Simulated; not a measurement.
# Monolayer Tl2S: surface electronic structure, part 5 of 5

Wanted: the bands by layer, the work function or ionisation potential, and valence spectra of monolayer Tl2S.

DFT, PBEsol, plane-wave PAW, default files, scalar-relativistic (the session's first sound run).

So far, gap on the k-mesh (eV): step 3 (relaxation, PBEsol) 1.68; step 4 (layer-resolved bands, DOS and potential, PBEsol) 1.38; step 5 (with spin–orbit coupling, PBEsol spin-orbit) 1.23; step 6 (maps in the surface zone, PBEsol) 1.38.

### 7. Spin texture

This step: DFT, PBEsol, plane-wave PAW, default files, with spin-orbit coupling.

With spinors each state has a spin direction, which spin-resolved photoemission measures; a small grid round the zone centre shows its winding.

Contents of input.yaml:

```yaml
crystal:
  lattice:
    - [6.7405651906, 0.0, 0.0]
    - [-3.3702825953, 5.8375006909, 0.0]
    - [0.0, 0.0, 18.3319344682]
  atoms:
    - { symbol: Tl, position: [0.9589906594, 0.6315257956, 0.5939230845] }
    - { symbol: Tl, position: [0.3684742044, 0.3274648638, 0.5939230845] }
    - { symbol: Tl, position: [0.6725351362, 0.0410093406, 0.5939230845] }
    - { symbol: S, position: [0.3333333333, 0.6666666667, 0.5146947124] }
    - { symbol: S, position: [0.0, 0.0, 0.509444622] }
    - { symbol: S, position: [0.6666666667, 0.3333333333, 0.4753301455] }
    - { symbol: Tl, position: [0.6612984806, 0.7047527274, 0.4057580789] }
    - { symbol: Tl, position: [0.2952472726, 0.9565457532, 0.4057580789] }
    - { symbol: Tl, position: [0.0434542468, 0.3387015194, 0.4057580789] }
kpoints:
  mp_grid: { grid: [6, 6, 1] }
  band_path:
    path:
      - [-0.1609191, -0.0589005, 0.0]
      - [-0.1206894, -0.0790154, 0.0]
      - [-0.0804596, -0.0991303, 0.0]
      - [-0.0402298, -0.1192452, 0.0]
      - [0.0, -0.1393601, 0.0]
      - [0.0402298, -0.159475, 0.0]
      # [... 73 more points ...]
      - [0.1206894, 0.0790154, 0.0]
      - [0.1609191, 0.0589005, 0.0]
    npoints: 1
scf:
  occupations: { method: fermi_dirac, width: 0.02 }
  n_extra_bands: 32
hamiltonian:
  xc: pbesol
  pseudopotentials: { kind: paw_fr }
output:
  forces: true
  write_potential: true
  volumetric_format: []
  fatbands: true
efield:
  axis: 3
  dipole_correction: true
magnetization:
  noncollinear: true
  spin_orbit: true
```

Launch:

```console
dft run input.yaml --threads 4 --pin off --max-ram 8192MiB --backend cpu --events-out ev --progress --plain --runs-dir out
```

Numbers of over 12 decimals in the logs are rounded to 6 here.

Log:

```text
[...]
Crystal: 9 atoms, lattice volume = 721.326 Å³
Basis set: ecut = 420 eV, 14113 PW (Γ), exchange–correlation on 96×96×250 points (8 copies of the dense FFT grid, shifted against one another)
Bands: 128, of which v1, the nominal top of the filled ones, is band 96 counted from 1 (95 counted from 0)
Symmetry: 3 space group operations + 3 with time reversal
[...]
k-points: 8 of 36 (time reversal used)
Projection manifold: j_resolved (fully-relativistic pseudo-atomic orbitals)
[...]
SCF iter   1: F=—  HF=-70642.370304 eV  |F-HF|=—  |Δ(HF+E_count)|=         —  Δρ=1.81e-2  dr2=7.96e0  dr2_m=0.00e0 (ungated)  ethr=3.10e-3  |M|=0.00e0 ∫|m|=0.00e0 μB  |m|>n=0.0e0 m-floor=0.0e0 τ_xc=0.0e0  β_m=0.30  p=-0.000 e·Å  D=-4.98e-9 V/Å  ΔV_dip=0.00 eV  dr2_dipole=8.18e-5  V_vac-E_F(+/−)=5.75/5.75 eV  ⟨swp⟩=6.2  Hψ=5097  notcnv=0  defer=69
[...]
SCF iter  10: F=-70640.360765 eV  HF=-70640.360765 eV  |F-HF|=1.17e-8  |Δ(HF+E_count)|=   1.61e-7  Δρ=1.88e-6  dr2=3.14e-8  dr2_m=0.00e0 (ungated)  ethr=1.04e-10  |M|=0.00e0 ∫|m|=0.00e0 μB  |m|>n=0.0e0 m-floor=0.0e0 τ_xc=0.0e0  p=0.011 e·Å  D=2.84e-3 V/Å  ΔV_dip=-0.05 eV  dr2_dipole=1.21e-10  V_vac-E_F(+/−)=4.22/4.27 eV  ⟨swp⟩=25.1  Hψ=10004  notcnv=0
SCF 1 converged in 10 iterations: F = -70640.360765 eV  dr2 = 3.14e-8
[...]
SCF converged after 10 iterations
Magnetization: |M| = 0.0000 μB,  M = (+0.0000, +0.0000, +0.0000) μB
Absolute magnetization: 0.0000 μB (∫|m|)
  site 0: m = (+0.0000, +0.0000, +0.0000) μB, |m| = 0.0000 μB  (R = 1.16 Å)
  site 1: m = (+0.0000, +0.0000, +0.0000) μB, |m| = 0.0000 μB  (R = 1.16 Å)
  site 2: m = (+0.0000, +0.0000, +0.0000) μB, |m| = 0.0000 μB  (R = 1.16 Å)
  site 3: m = (+0.0000, +0.0000, +0.0000) μB, |m| = 0.0000 μB  (R = 1.16 Å)
  site 4: m = (+0.0000, +0.0000, +0.0000) μB, |m| = 0.0000 μB  (R = 1.16 Å)
  site 5: m = (+0.0000, +0.0000, +0.0000) μB, |m| = 0.0000 μB  (R = 1.17 Å)
  site 6: m = (+0.0000, +0.0000, +0.0000) μB, |m| = 0.0000 μB  (R = 1.17 Å)
  site 7: m = (+0.0000, +0.0000, +0.0000) μB, |m| = 0.0000 μB  (R = 1.17 Å)
  site 8: m = (+0.0000, +0.0000, +0.0000) μB, |m| = 0.0000 μB  (R = 1.17 Å)
Free energy (F): -70640.360765 eV
[...]
Internal energy: -70640.360765 eV  (E = F + TS)
E sigma→0 (E₀):  -70640.360765 eV
Fermi energy:    -0.077228 eV
Dipole field:    D = 0.002828 V/Å  (p = 0.011272 e·Å, saw-weighted, corrected)
Work function:   Φ+ = 4.2162 eV   Φ− = 4.2681 eV
[...]
--- Forces (eV/Å), atoms counted from 1 ---
  atom   1  Tl     0.00182263    -0.00133534    -0.01577945
  atom   2  Tl     0.00024512     0.00224611    -0.01577945
  atom   3  Tl    -0.00206775    -0.00091077    -0.01577945
  atom   4  S      0.00000000    -0.00000000     0.00665008
  atom   5  S      0.00000000    -0.00000000     0.00334733
  atom   6  S     -0.00000000    -0.00000000    -0.00826473
  atom   7  Tl     0.00552271    -0.01294515     0.01518842
  atom   8  Tl     0.00844948     0.01125538     0.01518842
  atom   9  Tl    -0.01397219     0.00168977     0.01518842
  max |Σ_I F_I| component: 4.04e-5 eV/Å
--- Band table (eV; the first three rows and the last of 8) ---
  k-point 0: bands = [... 92 lower, -0.8718, -0.8718, -0.8135, -0.8135, 1.4930, 1.4930, 1.7848, 1.7848, ... 28 higher]
  k-point 1: bands = [... 92 lower, -1.0199, -1.0158, -0.8003, -0.7914, 1.2194, 1.2572, 1.2965, 1.3299, ... 28 higher]
  k-point 2: bands = [... 92 lower, -0.8751, -0.8735, -0.7505, -0.7370, 0.7996, 0.8111, 1.4570, 1.4722, ... 28 higher]
  k-point 7: bands = [... 92 lower, -1.1632, -1.1498, -1.1140, -1.0958, 1.6268, 1.6373, 1.6565, 1.7147, ... 28 higher]
```

It took 18 min on 4 threads of Arm Neoverse V2, shared host; peak memory 6.3 GiB.

Numbers from this step:

```yaml
free_energy: -70640.3608 eV
fermi_energy: -0.07723 eV
gap_on_the_k_mesh: 1.230 eV
ionisation_potential_upper_face: 4.837 eV
upper_vacuum_level_less_the_lowest_empty_level_kohn_sham_affinity: 3.608 eV
ionisation_potential_lower_face: 4.889 eV
```

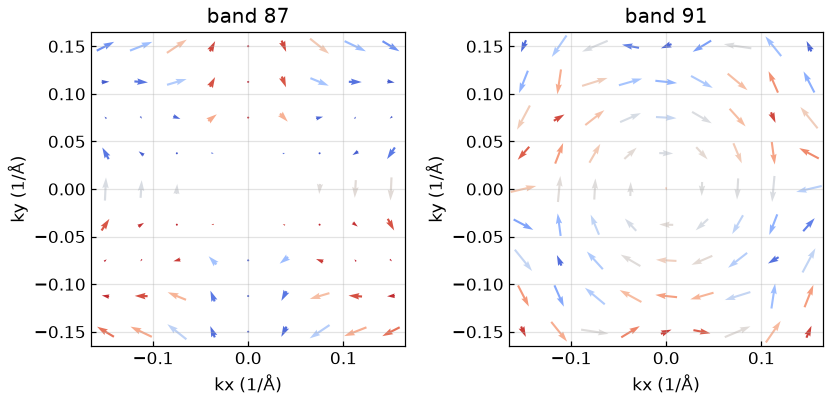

Spin of the bands with the largest spin expectation: arrows in the plane, colour for the normal part (red up, blue down).

Over the map, band 87 has a mean tangential spin of -0.30, a mean radial spin of -0.02 and a mean |σz| of 0.69, mostly out of the plane. Bands are counted by energy, so a crossing mixes characters, and in degenerate pairs only the sum is defined.

### 8. Outcome

```yaml
ionisation_potential: 4.76 eV (upper face; lower face 4.81 eV)
electron_affinity_kohn_sham: 3.38 eV (slab's lowest empty level against the upper vacuum)
tl_5d_centre_of_the_filled_part_above_minus_10_ev_from_the_plotted_curve_layer_1: -9.77 eV
```

The valence top of monolayer Tl2S lies 4.76 eV (upper face; lower face 4.81 eV) below the vacuum and the lowest empty level 3.38 eV below the vacuum of the upper face without spin–orbit coupling (4.84 and 3.61 eV with it). The gap on the path is indirect, from a point between K and Γ to M; with spin–orbit coupling it is indirect, from a point between K and Γ to M, 1.22 eV. The scalar-relativistic gap is 0.36 eV wider than in the crystal as given, the usual direction, since the bands that disperse along the stacking narrow in few sheets; relaxation of the sheet may add to it. At 21.2 eV the valence spectrum has its highest listed peaks within 8.65 eV at 1.1 eV (S 3p) and 5.2 eV (S 3p). At 1486.7 eV the valence spectrum has its highest listed peak within 13 eV at 10.2 eV (Tl 5d). The shell named is the one with most of the intensity, cross sections included, not always the one with most states there. With spin-orbit coupling on, the ionisation potential moves from 4.76 to 4.84 eV. The structure comes from a computed Materials Project entry, not from a measurement. Semilocal functionals put filled localised shells such as Tl 5d too near the top of the filled states. The affinity uses the Kohn–Sham gap, which is too small, so the true affinity is lower and the true ionisation potential usually higher.

[Logs are printed without paths, hosts, clocks, repeated set-up lines and the standing remarks that a program may print on its own settings, such as how far it seeks lower states.]

[Hosts, paths, dates, database ids (printed as entryN), source tags and the programs' standing remarks are cut or masked in the printed files.]

[Maps of the electrostatic potential energy from the program leave out the sawtooth potential of an applied field or a dipole correction, so their vacuum need not be flat; work functions include it.]
